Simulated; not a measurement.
# CH2N+ (triplet): one geometry, many settings

Aim: run CH2N+ (triplet) at one geometry under a spread of methods and options, and see what each costs and gives.

The runs use an electronic-structure code, Gaussian basis; the settings change from run to run.

18 further runs of the same task are left out: 8 that didn't finish, 10 set aside as unsound or not needed. Runs told in other sessions of the task aren't counted.

### Step 1. The geometry

The geometry is a PBE0/def2-TZVP stationary point (not a proven minimum) of the parent state, kept for this charge and spin.

4 atoms, charge 1, spin multiplicity 3.

Atoms are counted from 1 here; the program's logs count them from 0.

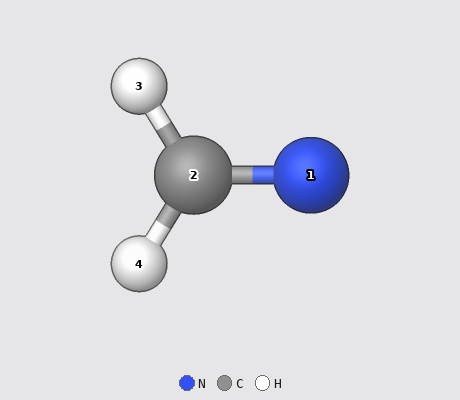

The geometry (nitrogen blue, carbon grey, hydrogen white); atoms are numbered from 1 in the order of the file.

As a file:

```
N     0.00000    0.00000    0.66004
C     0.00000    0.00000   -0.57676
H     0.00000   -0.93735   -1.14969
H     0.00000    0.93735   -1.14969
```

### Step 2. MP2 on ROHF/cc-pVDZ

File in.yaml:

```yaml
crystal:
  periodic: [false, false, false]
  atoms:
    - {symbol: N, position_ang: [0.000000, 0.000000, 0.660040]}
    - {symbol: C, position_ang: [0.000000, 0.000000, -0.576764]}
    - {symbol: H, position_ang: [0.000000, -0.937350, -1.149693]}
    - {symbol: H, position_ang: [0.000000, 0.937349, -1.149693]}
basis:
  gaussian: {orbitals: cc-pVDZ, point_charges: [{charge: 0.50, position_ang: [3.256, -0.658, -0.237]}]}
total_charge: 1
magnetization: {spin_polarized: false, initial_magnetization: 2}
correlation: {method: mp2, electrons: outside_noble_gas}
output: {forces: true}
```

Launch:

```
> dft run in.yaml --threads 1 --pin off --events-out ev --progress --plain --max-ram 2393MiB
```

What it wrote:

```text
Functional definition: HF
  name "HF"
  cite "Fock, Z. Phys. 61, 126 (1930) doi:10.1007/BF01340294"
  parent pbe
  exchange = exact_x
  correlation = 0
353 factors; integrals over basis functions are off by at most 1.1e-3 eV
mean field evaluation 1: about -2527.3924 eV, gradient 1.8e1 eV
mean field evaluation 2: about -2527.3933 eV, gradient 1.8e1 eV
mean field evaluation 4: about -2529.2085 eV, gradient 2.7e0 eV
mean field evaluation 8: about -2529.3048 eV, gradient 1.7e-1 eV
mean field evaluation 16: about -2529.0852 eV, gradient 1.5e0 eV
mean field -2529.30544135 eV, -92.9502605447 hartree, gradient 1.5e-6 eV, S^2 2.000000; 3 other end points of the search recorded, 0 dependent functions left out
mean field evaluation 32: about -2529.4663 eV, gradient 1.8e-1 eV
2 core orbitals not correlated: weight in the atoms' cores, before any rotation towards them, 1.000 or more for the frozen orbitals, at most 0.000 for the correlated occupied ones
reference -2529.30544135 eV, -92.9502605447 hartree; 6, 4 occupied and 30, 32 virtual orbitals, 353 factors
second order -5.43834650 eV of doubles, -0.10312316 eV of singles
the calculation of the forces begins
Total energy: -2534.84691101 eV, -93.1539057986 hartree
Atom 0 at     0.000000     0.000000     0.660040 Å, force     0.033887     0.008725     8.460504 eV/Å
Atom 1 at     0.000000     0.000000    -0.576764 Å, force    -0.707844     0.089592    -8.097577 eV/Å
Atom 2 at     0.000000    -0.937350    -1.149693 Å, force     0.036772    -0.537579    -0.211452 eV/Å
Atom 3 at     0.000000     0.937349    -1.149693 Å, force     0.042139     0.557969    -0.212554 eV/Å
Dipole moment:    -0.073946     0.012173    -0.580586 e Å
```

Wall time 0.45 s (1 thread of Arm Neoverse V2, shared host).

### Step 3. NEVPT2(6,6)/6-31G*

Edit in.yaml of step 2 so:

```diff
@@ -8,6 +8,7 @@
 basis:
-  gaussian: {orbitals: cc-pVDZ, point_charges: [{charge: 0.50, position_ang: [3.256, -0.658, -0.237]}]}
+  gaussian: {orbitals: "6-31G*"}
 total_charge: 1
 magnetization: {spin_polarized: false, initial_magnetization: 2}
-correlation: {method: mp2, electrons: outside_noble_gas}
+correlation: {method: sc_nevpt2, electrons: all, active_space: {window: {electrons: 6, orbitals: 6}, states: [{multiplicity: 3, weights: [0.5, 1, 0.5]}]}}
+accuracy: high
 output: {forces: true}
```

Launched as before.

What it wrote, shortened:

```text
Functional definition: HF
  name "HF"
  cite "Fock, Z. Phys. 61, 126 (1930) doi:10.1007/BF01340294"
  parent pbe
[...]
699 factors; integrals over basis functions are off by at most 2.9e-9 eV
[...]
mean field -2531.15177088 eV, -93.0181119037 hartree, gradient 1.9e-8 eV, S^2 2.000000; 5 other end points of the search recorded, 0 dependent functions left out
reference -2531.15177088 eV, -93.0181119037 hartree; 8, 6 occupied and 26, 28 virtual orbitals, 699 factors
state -2532.17395922 eV, -93.0556766323 hartree
state -2532.11067072 eV, -93.0533508227 hartree
state -2527.55619203 eV, -92.8859768180 hartree
state -2532.17395922 eV, -93.0556766323 hartree; corrected -2536.69090339 eV, -93.2216712686 hartree
state -2532.11067072 eV, -93.0533508227 hartree; corrected -2536.83248599 eV, -93.2268743334 hartree
state -2527.55619203 eV, -92.8859768180 hartree; corrected -2532.23891034 eV, -93.0580635418 hartree
[...]
an earlier search ended where averaged states of different weights were degenerate, so these states were given the mean of their weights and the orbitals were optimised with it; in the result, neighbours among these states lie up to 6.3e-2 eV apart
[...]
Total energy: -2535.63099860 eV, -93.1827204862 hartree
Atom 0 at     0.000000     0.000000     0.660040 Å, force    -0.000000     0.000000     6.662332 eV/Å
Atom 1 at     0.000000     0.000000    -0.576764 Å, force     0.000000    -0.000000    -7.112558 eV/Å
Atom 2 at     0.000000    -0.937350    -1.149693 Å, force     0.000000    -0.163576     0.225113 eV/Å
Atom 3 at     0.000000     0.937349    -1.149693 Å, force     0.000000     0.163576     0.225113 eV/Å
Dipole moment:     0.000000    -0.000000    -0.362664 e Å
```

It took 3.2 s on 1 thread of Arm Neoverse V2, shared host.

From the report: 104 determinants; active occupations (of the averaged states) 1.98, 1.37, 1.34, 1.25, 0.05, 0.02.

### Step 4. CASSCF(2,6)/6-31G

Edit in.yaml of step 3 so:

```diff
@@ -8,6 +8,6 @@
 basis:
-  gaussian: {orbitals: "6-31G*"}
+  gaussian: {orbitals: 6-31G}
 total_charge: 1
 magnetization: {spin_polarized: false, initial_magnetization: 2}
-correlation: {method: sc_nevpt2, electrons: all, active_space: {window: {electrons: 6, orbitals: 6}, states: [{multiplicity: 3, weights: [0.5, 1, 0.5]}]}}
+correlation: {active_space: {window: {electrons: 2, orbitals: 6}}}
 accuracy: high
```

Same command.

What it wrote, shortened:

```text
Functional definition: HF
  name "HF"
  cite "Fock, Z. Phys. 61, 126 (1930) doi:10.1007/BF01340294"
  parent pbe
[...]
538 factors; integrals over basis functions are off by at most 2.6e-9 eV
[...]
mean field -2529.83437588 eV, -92.9696985304 hartree, gradient 3.1e-8 eV, S^2 2.000000; 6 other end points of the search recorded, 0 dependent functions left out
reference -2529.83437588 eV, -92.9696985304 hartree; 8, 6 occupied and 14, 16 virtual orbitals, 538 factors
state -2529.98151919 eV, -92.9751059471 hartree
[...]
Total energy: -2529.98151919 eV, -92.9751059471 hartree
Atom 0 at     0.000000     0.000000     0.660040 Å, force    -0.000000     0.000000     9.285612 eV/Å
Atom 1 at     0.000000     0.000000    -0.576764 Å, force     0.000000    -0.000000    -9.924759 eV/Å
Atom 2 at     0.000000    -0.937350    -1.149693 Å, force    -0.000000     0.416472     0.319574 eV/Å
Atom 3 at     0.000000     0.937349    -1.149693 Å, force     0.000000    -0.416472     0.319574 eV/Å
Dipole moment:    -0.000000    -0.000000    -0.668660 e Å
```

Run time: 0.78 s. Hardware: 1 thread of Arm Neoverse V2, shared host.

From the report: 36 determinants; active occupations 1.00, 1.00, 0.00, 0.00, 0.00, 0.00.

### Step 5. BCCD(T)/STO-3G

File in.yaml:

```yaml
crystal:
  periodic: [false, false, false]
  atoms:
    - {symbol: N, position_ang: [0.000000, 0.000000, 0.660040]}
    - {symbol: C, position_ang: [0.000000, 0.000000, -0.576764]}
    - {symbol: H, position_ang: [0.000000, -0.937350, -1.149693]}
    - {symbol: H, position_ang: [0.000000, 0.937349, -1.149693]}
basis:
  gaussian: {orbitals: STO-3G}
total_charge: 1
magnetization: {spin_polarized: true, initial_magnetization: 2}
hamiltonian: {xc: {name: r2SCAN}}
correlation: {method: bccd_t, electrons: valence}
```

Same command.

What it wrote, shortened:

```text
Functional definition: r2SCAN
  name "r2SCAN"
  cite "Furness, Kaplan, Ning, Perdew & Sun, J. Phys. Chem. Lett. 11, 8208 (2020) doi:10.1021/acs.jpclett.0c02405"
  cite "Furness, Kaplan, Ning, Perdew & Sun, J. Phys. Chem. Lett. 11, 9248 (2020) doi:10.1021/acs.jpclett.0c03077"
  parent r2scan
[...]
159 factors; integrals over basis functions are off by at most 2.9e-5 eV
[...]
mean field -2511.53289502 eV, -92.2971315140 hartree, gradient 1.9e-6 eV, S^2 2.067307; 5 other end points of the search recorded, 0 dependent functions left out
2 core orbitals not correlated: weight in the atoms' cores, before any rotation towards them, 1.000 or more for the frozen orbitals, at most 0.000 for the correlated occupied ones
reference -2499.61881554 eV, -91.8592971686 hartree; 6, 4 occupied and 4, 6 virtual orbitals, 159 factors
second order -2.58045839 eV of doubles, -0.16925797 eV of singles
cycle   1  -3.02489325 eV  change   -2.7e-1 eV  update   5.8e-2
[...]
cycle  11  -3.35110691 eV  change    1.1e-5 eV  update   1.2e-5
perturbative correction -0.05185686 eV, -0.0019057044 hartree
Total energy: -2503.02177931 eV, -91.9843537805 hartree
```

It took 2.6 s on 1 thread of Arm Neoverse V2, shared host.

From the report: ⟨S²⟩ of the determinant 2.067 (pure triplet: 2.00); correlation -3.4030 eV; largest double amplitude 0.17.

### Step 6. CCSDT on ROHF/cc-pVDZ

Edit in.yaml of step 5 so:

```diff
@@ -8,6 +8,5 @@
 basis:
-  gaussian: {orbitals: STO-3G}
+  gaussian: {orbitals: cc-pVDZ}
 total_charge: 1
-magnetization: {spin_polarized: true, initial_magnetization: 2}
-hamiltonian: {xc: {name: r2SCAN}}
-correlation: {method: bccd_t, electrons: valence}
+magnetization: {spin_polarized: false, initial_magnetization: 2}
+correlation: {method: ccsdt, electrons: valence}
```

Launched as before.

What it wrote, shortened:

```text
Functional definition: HF
  name "HF"
  cite "Fock, Z. Phys. 61, 126 (1930) doi:10.1007/BF01340294"
  parent pbe
[...]
697 factors; integrals over basis functions are off by at most 2.0e-7 eV
[...]
mean field -2531.43412764 eV, -93.0284883229 hartree, gradient 1.9e-6 eV, S^2 2.000000; 5 other end points of the search recorded, 0 dependent functions left out
[...]
determinant -2531.43412764 eV, -93.0284883229 hartree, with singles and doubles -2537.90273486 eV, -93.2662052539 hartree
determinant -2530.66764825 eV, -93.0003207251 hartree, with singles and doubles -2537.73546234 eV, -93.2600581019 hartree
determinant -2531.43412764 eV, -93.0284883229 hartree, with singles and doubles -2537.90297770 eV, -93.2662141780 hartree
determinant -2530.66764825 eV, -93.0003207251 hartree, with singles and doubles -2537.73769440 eV, -93.2601401288 hartree
2 core orbitals not correlated: weight in the atoms' cores, before any rotation towards them, 1.000 or more for the frozen orbitals, at most 0.000 for the correlated occupied ones
reference -2531.43412764 eV, -93.0284883229 hartree; 6, 4 occupied and 30, 32 virtual orbitals, 697 factors
second order -5.43089773 eV of doubles, -0.10262149 eV of singles
cycle   1  -6.18943859 eV  change   -6.5e-1 eV  update   6.4e-2
[...]
cycle  16  -6.64447812 eV  change    7.5e-7 eV  update   3.9e-7
Total energy: -2538.07860576 eV, -93.2726683900 hartree
```

Wall time 6.5 s (1 thread of Arm Neoverse V2, shared host).

From the report: correlation -6.6445 eV; T1 0.025; largest double amplitude 0.06.

### Step 7. NEVPT2(6,7)/cc-pVDZ

Edit in.yaml of step 6 so:

```diff
@@ -11,2 +11,4 @@
 magnetization: {spin_polarized: false, initial_magnetization: 2}
-correlation: {method: ccsdt, electrons: valence}
+hamiltonian: {pseudopotentials: {relativity: scalar}}
+correlation: {method: sc_nevpt2, electrons: outside_noble_gas, active_space: {window: {electrons: 6, orbitals: 7}}}
+scf: {lower_state_search: light}
```

Same command.

What it wrote, shortened:

```text
Functional definition: HF
  name "HF"
  cite "Fock, Z. Phys. 61, 126 (1930) doi:10.1007/BF01340294"
  parent pbe
[...]
353 factors; integrals over basis functions are off by at most 1.1e-3 eV
[...]
mean field -2532.57273683 eV, -93.0703314391 hartree, gradient 1.9e-6 eV, S^2 2.000000; 5 other end points of the search recorded, 0 dependent functions left out
reference -2532.57273683 eV, -93.0703314391 hartree; 8, 6 occupied and 30, 32 virtual orbitals, 353 factors
state -2534.02987407 eV, -93.1238802450 hartree
state -2534.02987407 eV, -93.1238802450 hartree; corrected -2538.05449480 eV, -93.2717823289 hartree
state -2534.02004107 eV, -93.1235188888 hartree
state -2534.02004107 eV, -93.1235188888 hartree; corrected -2538.15448745 eV, -93.2754569908 hartree
state -2534.02004107 eV, -93.1235188888 hartree; corrected -2538.15448745 eV, -93.2754569908 hartree
WARN: the results are in doubt because another end's mean lies 0.010 eV lower, and its corrected mean 0.100 eV higher
Total energy: -2538.15448745 eV, -93.2754569908 hartree
Relativity: scalar
In doubt: another end's mean lies 0.010 eV lower, and its corrected mean 0.100 eV higher
```

It took 8 s on 1 thread of Arm Neoverse V2, shared host.

From the report: 600 determinants; active occupations 1.98, 1.98, 1.00, 0.99, 0.02, 0.02, 0.01. The program marks this result as in doubt; its last lines say why.

### Step 8. All runs side by side

Where basis and cores are those of an earlier UCCSDT(Q)/cc-pVDZ run (-2538.0880 eV), and the records show the same count of frozen orbitals and kind of state, the miss against it is given; a blank cell means that this couldn't be shown. † marks a result that the program doubts.

```csv
level,correlated,functions,energy (eV),from UCCSDT(Q) (meV),time
MP2 on ROHF/cc-pVDZ (beside a point charge),outside noble gas,38,-2534.8469,,0.45 s
"NEVPT2(6,6)/6-31G* (mean of several states)",all,34,-2535.6310,,3.2 s
"CASSCF(2,6)/6-31G",,22,-2529.9815,,0.78 s
BCCD(T)/STO-3G (on r2SCAN orbitals),valence,12,-2503.0218,,2.6 s
CCSDT on ROHF/cc-pVDZ,valence,38,-2538.0786,9.4,6.5 s
"NEVPT2(6,7)/cc-pVDZ (relativity set) †",outside noble gas,38,-2538.1545,,8 s
```

### Step 9. Results

| quantity | value |
| --- | --- |
| runs | 6 |
| quickest | MP2 on ROHF/cc-pVDZ (beside a point charge), 0.45 s |
| slowest | NEVPT2(6,7)/cc-pVDZ (relativity set) †, 8 s |

Total energies in different bases, with other cores or another treatment of relativity can't be set against each other. NEVPT2(6,7)/cc-pVDZ (relativity set) † took 18 times as long as MP2 on ROHF/cc-pVDZ (beside a point charge); the jobs differ in more than the method.
